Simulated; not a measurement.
# Bi_Ga in GaN (P6_3mc), charge −1, part 2 of 2

How does the lattice of GaN (P6_3mc) respond to Bi_Ga at charge −1, and which states lie at the filling edge? The model is a cell of 72 host atoms with 1 Ga taken out and 1 Bi put in.

Plane-wave PAW DFT, r2SCAN; relaxation and single points of a defect supercell at fixed charge in a uniform background.

So far: Starting point; Relaxing the atoms, r2SCAN.

## 2. Relaxing the atoms, r2SCAN (continued)

Level of this step: plane-wave PAW DFT, r2SCAN; relaxation of all atoms of a defect supercell at fixed charge in a uniform background; PAW set soft_1.

Relaxation path:

| step | energy less that of the first step (eV) | largest force component (eV/Å) |
| --- | --- | --- |
| 1 | 0.0000 | 8.2940 |
| 2 | -4.6855 | 3.0322 |
| 3 | -5.9096 | 0.4585 |
| 4 | -6.0502 | 0.5211 |
| 5 | -5.9914 | 1.0094 |
| 6 | -6.1403 | 0.1597 |
| 7 | -6.1237 | 0.5197 |
| 8 | -6.1504 | 0.1002 |
| 9 | -6.1541 | 0.0519 |
| 10 | -6.1545 | 0.0169 |
| 11 | -6.1545 | 0.0169 |

Relaxation steps 5, 7 were tried and not accepted.

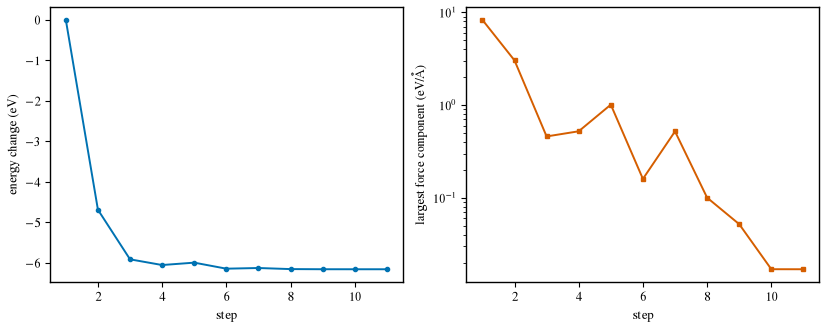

Energy and largest force along the relaxation.

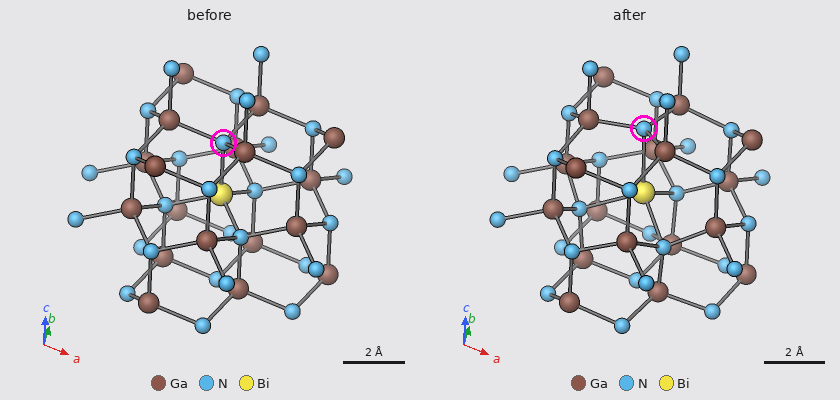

Before and after: the atoms that start within 5 Å of the centre. N40, which moves most, is ringed if it is among them.

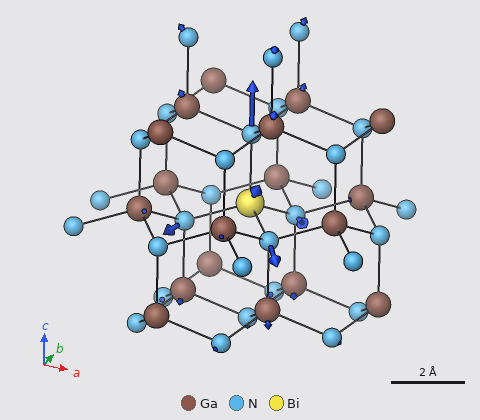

Displacements in the relaxation from the typed sites near the centre, exaggerated, the mean shift taken out; the longest in the cell stands for 0.61 Å.

The atoms that moved most (Å, from the sites as typed, ahead of the random displacement, the mean shift of all atoms taken out):

| atom | dx | dy | dz | length |
| --- | --- | --- | --- | --- |
| N40 | 0.000 | 0.001 | 0.605 | 0.605 |
| N35 | 0.278 | -0.168 | -0.197 | 0.380 |
| N11 | -0.211 | -0.069 | -0.164 | 0.276 |
| N43 | -0.051 | 0.212 | -0.166 | 0.274 |
| Bi34 | 0.147 | -0.055 | 0.184 | 0.242 |
| Ga37 | 0.052 | -0.027 | 0.118 | 0.132 |
| Ga33 | 0.030 | -0.020 | -0.115 | 0.121 |
| N47 | -0.008 | 0.071 | 0.090 | 0.115 |

The largest force component ends at 0.0169 eV/Å, within the tolerance of 0.02 eV/Å. The energy fell by 6.15 eV, counted from the randomly displaced start.

Neighbours of Bi34 at the end:

| atom | distance (Å) |
| --- | --- |
| N35 | 2.252 |
| N43 | 2.334 |
| N11 | 2.376 |
| N40 | 2.380 |
| Ga58 | 3.066 |
| Ga37 | 3.069 |
| Ga26 | 3.104 |
| Ga66 | 3.135 |
| Ga45 | 3.176 |
| Ga2 | 3.195 |

## 3. Levels and charges at this geometry

Defect states can disperse in a cell of this size, so the energy is taken again at a 2×2×2 shifted mesh, on the relaxed structure. This run also reports how far each state near the gap is spread, and the spin density at the nuclei.

The sampling is now a 2×2×2 shifted mesh.

The input, qm1_M1.point/input.yaml:

```yaml
crystal:
  checkpoint: "../qm1_M1.relax.run"
  host: checkpoint
total_charge: -1
basis:
  ecutwfc: 500
  xc_grid: 2
hamiltonian:
  xc: r2scan
  pseudopotentials: { kind: paw, paw: { folder: soft_1 } }
kpoints:
  mp_grid: { grid: [2, 2, 2], shift: [0.5, 0.5, 0.5] }
magnetization:
  spin_polarized: true
  initial_magnetization: 1
  spin_locking: { lock_magnetization: hard }
scf:
  occupations: { method: fermi_dirac, width: 0.01 }
  max_iter: 60
output:
  forces: true
  eigenvalues: true
  charged_corrections:
    epsilon: [5.83, 5.83, 6.02]
    static_epsilon: [10.1, 10.1, 11.19]
    defect_position: [0.444444, 0.555556, 0.499553]
  eigenstates: { localisation: true }
  populations: true
  efg: {}
  band_densities: [{ bands: [v1, v1] }, { bands: [c1, c1] }]
  write_density: true
  write_potential: true
  volumetric_format: npy
checkpoint:
  read: "../qm1_M1.relax.run"
  write: "../qm1_M1.point.run"
  compress: false
  write_wavefunctions: false
  write_every: 100000
```

Run with:

```sh
$ dft run input.yaml --threads 8 --pin off --max-ram 15073MiB --backend cpu --events-out ev --progress --plain --runs-dir out
```

Numbers of over 12 decimals in the logs are rounded to 6 here.

Output:

```text
[...]
crystal.checkpoint: the structure is that of <dir>, a `relax` run, at its step 11: its result, under r2scan at a charge of -1 e; 72 atoms read, 0 with a starting moment; crystal.structure_sha256 for this input is
Bi: output.efg is read without spin–orbit coupling, which moves field gradients at and beside such atoms by some per cent and up to a factor of two; PAW files take it under magnetization.noncollinear and magnetization.spin_orbit
[...]
Crystal: 72 atoms, lattice volume = 818.845 Å³
Basis set: ecut = 500 eV, 20899 PW (Γ), exchange–correlation on 144×144×160 points (8 copies of the dense FFT grid, shifted against one another)
Bands: 398, of which v1, the nominal top of the filled ones, is band 326 counted from 1 (325 counted from 0)
Symmetry: 1 space group operations
[...]
k-points: 4 of 8 (time reversal used)
[...]
Stability of the state it starts from, as read at its close in the collinear treatment: not read, because the mixer in use, unlike msr1, does not test its closes by its own steps (another_mixer); its run was given moments
Starting moments: Σ|m| = 1 μB on 72 of 72 sites; this step starts from the density that it was given
[...]
SCF iter  13: F=-158954.493451 eV  HF=-158954.493451 eV  |F-HF|=1.46e-9  |Δ(HF+E_count)|=   4.40e-8  Δρ=8.02e-7 (↑8.02e-7 ↓7.90e-7)  dr2=1.19e-8  dr2_τ=9.77e-11  dr2_m=4.81e-10  M=1.000 μB ∫|m|=1.094 μB  ethr=1.54e-11  ⟨swp⟩=8.6  Hψ=18931  notcnv=0
SCF 1 converged in 13 iterations: F = -158954.493451 eV  dr2 = 1.19e-8
[...]
this state was not tested for a lower state beside it, because the mixer in use, unlike msr1, does not test its closes by its own steps (another_mixer; see scf.mixing.algorithm and scf.lower_state_search)
SCF converged after 13 iterations
Magnetization: 1.0000 μB (326.0000 up, 325.0000 down)
Absolute magnetization: 1.0949 μB (∫|ρ↑−ρ↓|, with the PAW one-centre terms)
[...]
Per-site moments (μB) at R_I (Å): [(0.000358231, 0.798028), (0.000324275, 0.789711), (0.00780158, 0.799609), [... 69 left out ...]
Free energy (F): -158954.493451 eV
[...]
Internal energy: -158954.492616 eV  (E = F + TS)
E sigma→0 (E₀):  -158954.493033 eV
Entropy (-TS):   -0.000835 eV (-0.012 meV/atom)
Fermi energy:    13.004299 (↑ 13.006831, ↓ 12.114671) eV
[...]
--- Forces (eV/Å), atoms counted from 1 ---
  atom   1  Ga    -0.00777706     0.01356085    -0.03468324
  atom   2  Ga    -0.18414869    -0.14055864    -0.07290408
  [... 7 atoms left out ...]
  atom  10  Ga     0.00321014     0.00260967     0.04303282
  atom  11  N      0.02888435    -0.15090928     0.00357260
  [... 22 atoms left out ...]
  atom  34  Bi     0.02926530     0.44656498    -0.13587414
  atom  35  N     -0.08993772    -0.09063635     0.03894896
  [... 4 atoms left out ...]
  atom  40  N     -0.00409536    -0.04000686    -0.02141742
  [... 1 atom left out ...]
  atom  42  Ga    -0.03608375     0.00776337     0.02982371
  atom  43  N      0.05463397    -0.21311046     0.19405098
  [... 14 atoms left out ...]
  atom  58  Ga     0.00103908     0.03070700     0.06458774
  [... 7 atoms left out ...]
  atom  66  Ga     0.08132283     0.06982382    -0.00138986
  [... 6 atoms left out ...]
  max |Σ_I F_I| component: 3.16e-3 eV/Å
--- PAW observables at the nuclei: V_zz in 10²¹ V/m², potentials from the cell's mean, atoms counted from 1 ---
  [... 2 lines on atoms farther from the defect left out ...]
  atom   2  Ga V_zz =    -2.941498   η = 0.7823   by run symmetry: allowed
            electrostatic potential = -4135.701873 V   contact ρ = 191345.120771 e/Å³   contact ρ_s (e/Å³): all electrons -0.062728, valence -0.061727
  [... 14 lines on atoms farther from the defect left out ...]
  atom  10  Ga V_zz =    +3.336162   η = 0.5708   by run symmetry: allowed
[...]
atom  11  N  V_zz =    -2.492920   η = 0.0394   by run symmetry: allowed
[...]
atom  34  Bi V_zz =   -67.498022   η = 0.1819   by run symmetry: allowed
[...]
atom  35  N  V_zz =    -1.743246   η = 0.6605   by run symmetry: allowed
[...]
atom  40  N  V_zz =    -3.930756   η = 0.2374   by run symmetry: allowed
[...]
atom  42  Ga V_zz =    +3.101072   η = 0.5094   by run symmetry: allowed
[...]
atom  43  N  V_zz =    -1.525083   η = 0.3685   by run symmetry: allowed
[...]
atom  58  Ga V_zz =    -2.819139   η = 0.9292   by run symmetry: allowed
[...]
atom  66  Ga V_zz =    +2.368081   η = 0.9736   by run symmetry: allowed
[...]
F Makov-Payne    = n/a  (the rows are of the electrons' constant alone; dft place-levels tells what screens the charge)
[...]
--- Band table (eV; the first three rows and the last of 8) ---
[...]
[... further k-points left out ...]
--- Löwdin populations: 72 sites ---
  site symbol       q [e]    m [muB]
     0     Ga     12.1584     0.0016
     1     Ga     12.1890     0.0061
  [... 7 atoms left out ...]
     9     Ga     12.1810     0.0012
    10      N      5.8710     0.1284
  [... 22 atoms left out ...]
    33     Bi     13.8885     0.3428
    34      N      5.8605     0.0348
  [... 4 atoms left out ...]
    39      N      5.8808     0.0186
  [... 1 atom left out ...]
    41     Ga     12.1821     0.0046
    42      N      5.8588     0.0727
  [... 14 atoms left out ...]
    57     Ga     12.2008     0.0265
  [... 7 atoms left out ...]
    65     Ga     12.1983     0.0249
  [... 6 atoms left out ...]
  spilling = 0.001910 (of n_electrons = 651.000000)
--- Band densities, each state counted as filled ---
  window                                       electrons  max residual (eV)  cut levels
  bands: [v1, v1]                    1.000000 + 1.000000             2.6e-4           0
  bands: [c1, c1]                    1.000000 + 1.000000             2.4e-4           0
```

Wall time 4.2 min (8 threads of Arm Neoverse V2, shared host); peak memory 9.9 GiB; 33 min of CPU time.

In the SCF lines HF is the Harris–Foulkes energy and dr2 the Hartree energy of the density residual, in eV; the loop may stop once dr2 is under the threshold and the program's other checks hold. Hψ counts applications of the Hamiltonian.

Under r2SCAN at a 2×2×2 shifted mesh the largest force component on this structure is 0.45 eV/Å, so it isn't at rest in these settings.

From eigenstates.tsv, first k-point; energies on the run's zero. The participation number counts the atoms that a state is spread over, of 72; bands count from 0.

| spin | band | energy (eV) | occupation | participation | largest share on | share |
| --- | --- | --- | --- | --- | --- | --- |
| down | 319 | 9.164 | 1.00 | 44.8 | N39 | 0.04 |
| down | 320 | 9.198 | 1.00 | 33.5 | N11 | 0.07 |
| down | 321 | 9.235 | 1.00 | 43.7 | N51 | 0.04 |
| down | 322 | 9.422 | 1.00 | 46.3 | N15 | 0.04 |
| down | 323 | 9.487 | 1.00 | 41.2 | N59 | 0.05 |
| down | 324 | 11.178 | 1.00 | 7.1 | N40 | 0.26 |
| down | 325 | 13.429 | 0.00 | 26.6 | Bi34 | 0.14 |
| down | 326 | 13.912 | 0.00 | 27.8 | Bi34 | 0.14 |
| down | 327 | 13.966 | 0.00 | 20.2 | Bi34 | 0.18 |
| down | 328 | 14.502 | 0.00 | 53.5 | Bi34 | 0.06 |
| down | 329 | 14.557 | 0.00 | 56.2 | Bi34 | 0.06 |
| up | 320 | 9.165 | 1.00 | 34.8 | N47 | 0.06 |
| up | 321 | 9.211 | 1.00 | 44.5 | N15 | 0.04 |
| up | 322 | 9.402 | 1.00 | 46.7 | N15 | 0.04 |
| up | 323 | 9.462 | 1.00 | 43.7 | N59 | 0.05 |
| up | 324 | 11.015 | 1.00 | 6.9 | N40 | 0.27 |
| up | 325 | 12.836 | 1.00 | 9.9 | Bi34 | 0.27 |
| up | 326 | 13.743 | 0.00 | 36.8 | Bi34 | 0.11 |
| up | 327 | 13.817 | 0.00 | 24.4 | Bi34 | 0.15 |
| up | 328 | 14.427 | 0.00 | 41.5 | Bi34 | 0.10 |
| up | 329 | 14.517 | 0.00 | 63.6 | Bi34 | 0.04 |
| up | 330 | 14.692 | 0.00 | 46.2 | Bi34 | 0.08 |

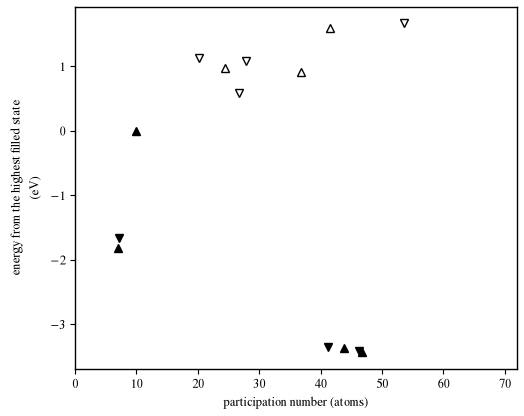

States next to the filling edge at the first k-point: energy against spread. Filled marks are occupied, open marks empty; triangles up and down are the spins.

Under r2SCAN at the first k-point of a 2×2×2 shifted mesh, the highest filled state is spin up, spread over 10 of 72 atoms, and the lowest empty one, 0.59 eV above it, is spin down, spread over 27 of 72 atoms.

Valence electrons by atom (Löwdin), nearest atoms first, with the excess over far atoms of the same element, which can also hold differences between inequivalent host sites (the log counts sites from 0):

| atom | distance from the centre (Å) | electrons | excess |
| --- | --- | --- | --- |
| Bi34 | 0.25 | 13.889 | - |
| N43 | 2.19 | 5.859 | 0.029 |
| N11 | 2.21 | 5.871 | 0.041 |
| N35 | 2.32 | 5.860 | 0.030 |
| N40 | 2.56 | 5.881 | 0.051 |
| Ga66 | 3.14 | 12.198 | 0.040 |
| Ga2 | 3.16 | 12.189 | 0.031 |
| Ga42 | 3.20 | 12.182 | 0.024 |

The largest moments in the atoms' spheres: N11 0.10, Bi34 0.06, N43 0.06, N35 0.03, N40 0.02, N72 0.02 μB.

Contact couplings A = (2/3) μ0 ge μB gN μN ρs / (2S h), for each element's most abundant magnetic isotope:

| atom | isotope | distance from the centre (Å) | contact spin density (e/Å³) | A (MHz) |
| --- | --- | --- | --- | --- |
| Bi34 | 209Bi | 0.25 | -13.7 | -1479.4 |
| Ga53 | 69Ga | 5.50 | 0.813 | 129.6 |
| Ga61 | 69Ga | 5.50 | 0.745 | 118.8 |
| Ga18 | 69Ga | 5.50 | 0.397 | 63.3 |
| N11 | 14N | 2.21 | 1.29 | 61.9 |
| Ga41 | 69Ga | 3.26 | 0.371 | 59.1 |
| Ga65 | 69Ga | 4.50 | 0.305 | 48.7 |
| Ga9 | 69Ga | 3.26 | 0.286 | 45.6 |
| N43 | 14N | 2.19 | 0.834 | 39.9 |
| Ga13 | 69Ga | 3.29 | 0.219 | 34.8 |

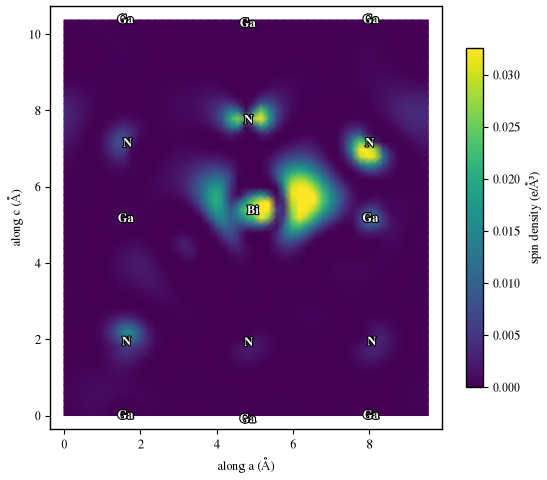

Spin density in the ac plane at fractional y = 0.556, through the centre, with atoms of Ga and N and Bi within 0.45 Å of it.

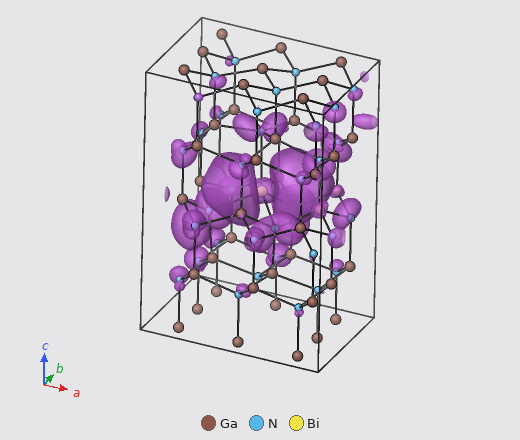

Surface of spin density = 0.0043 e/Å³, which holds about 70 % of the integral of its size.

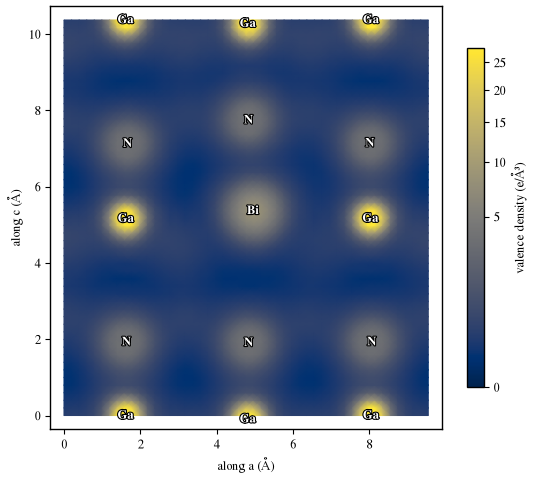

Valence density in the ac plane at fractional y = 0.556, through the centre, with atoms of Ga and N and Bi within 0.45 Å of it. It is the smooth field of the valence electrons, not physical close to the nuclei. The colour scale is stretched toward low values.

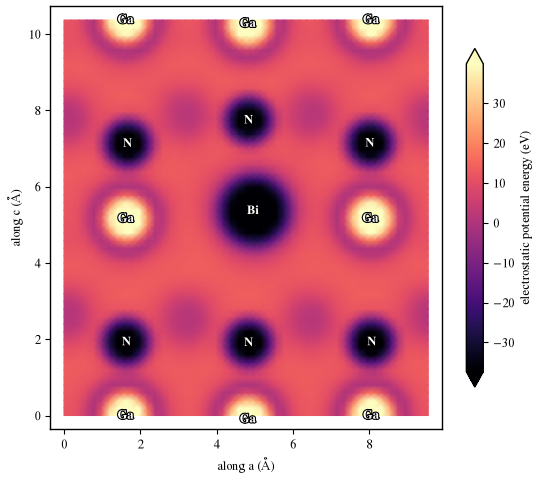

Electrostatic potential energy in the ac plane at fractional y = 0.556, through the centre, with atoms of Ga and N and Bi within 0.45 Å of it. With pseudopotentials it is smooth inside the atoms' cores, unlike the true potential.

From the caveats of place-levels on the r2SCAN run of this state at a 2×2×2 shifted mesh, each cut to its opening words:

- charge −1 (1 μB): it parts from the run at its places by a charge that spreads by about 1.8 Å along one vector (1.4 Å or more is wide), by its potential at epsilon [5.83, 5.83, [...]
- charge −1 (1 μB): a band-filling correction moves a carrier to the host's band edge, which changes its energy by -0.965 eV
- charge −1 (1 μB): its alignment with the host at atomic sites is doubtful: the mean over the far sites moves by +0.0510 eV from their farther parts to their nearer, more than [...]
- charge −1 (1 μB): its displacements don't fall off away from the defect: farther atoms stand 0.028 Å off the host's places
- charge −1 (1 μB): flagged: stability check not made

## 4. Summary of results

```yaml
charge: −1
total_moment: 1.00 μB, locked in the input
energy_gained_in_the_first_finished_relaxation_of_this_state_as_set_up: 6.15 eV, from the randomly displaced start
largest_displacement_from_the_ideal_sites: 0.61 Å
neighbours_of_bi34: N 2.25, N 2.33, N 2.38, N 2.38, Ga 3.07, Ga 3.07, Ga 3.10 Å
move_of_bi34_off_its_site: 0.24 Å
highest_filled_state_at_the_first_k_point: spin up, spread over 10 of 72 atoms
lowest_empty_state_at_the_first_k_point: 0.59 eV above it, spin down, spread over 27 of 72 atoms
```

In words: At charge −1 the cell relaxes by 6.15 eV from its start (a figure that depends in part on that start) in its first finished relaxation; after the last one (r2SCAN) atoms stand up to 0.61 Å from the ideal sites; at the first k-point the highest filled state is spread over 10 of 72 atoms and the lowest empty one lies 0.59 eV above it. place-levels (r2SCAN) holds charge −1 at 1 μB, and puts (0/−1) at 2.81 eV (with band filling) above the valence top, with a gap of 2.35 eV. The energy fell by 6.154 eV from the randomly displaced start; against the sites as typed, N40 ends farthest off, by 0.61 Å, once the mean shift is taken out. Against a neutral run at the same places, place-levels reads the difference in charge as wide (1.80 Å where it is widest against the cell, wide from 1.43 Å); the carrier so read can be that of either run. Under r2SCAN at a 2×2×2 shifted mesh, the place-levels run that reads this state adds a band-filling term of -0.96 eV, which it does where it finds carriers beyond a band edge of the host. Under r2SCAN the spin or a carrier reads as spread out; as far as it is, those hyperfine couplings shrink as the cell grows and aren't those of a centre alone. Limits: r2SCAN makes the gap too small and tends to spread out bound carriers; spin–orbit coupling, which can matter with heavy atoms, is left out; force components of up to 0.45 eV/Å remain in a run at the final settings.

[Logs are printed without paths, hosts, clocks, repeated set-up lines and the standing remarks that a program may print on its own settings, such as how far it seeks lower states.]

[Hosts, paths, dates, database ids (printed as entryN), source tags and the programs' standing remarks are cut or masked in the printed files.]

[A defect's name tells the site on which it was built; relaxed atoms can leave that site.]

[For some hosts the program warned that the k-mesh of the response run may be too coarse for force constants and the static dielectric constant; such warnings are not shown here.]
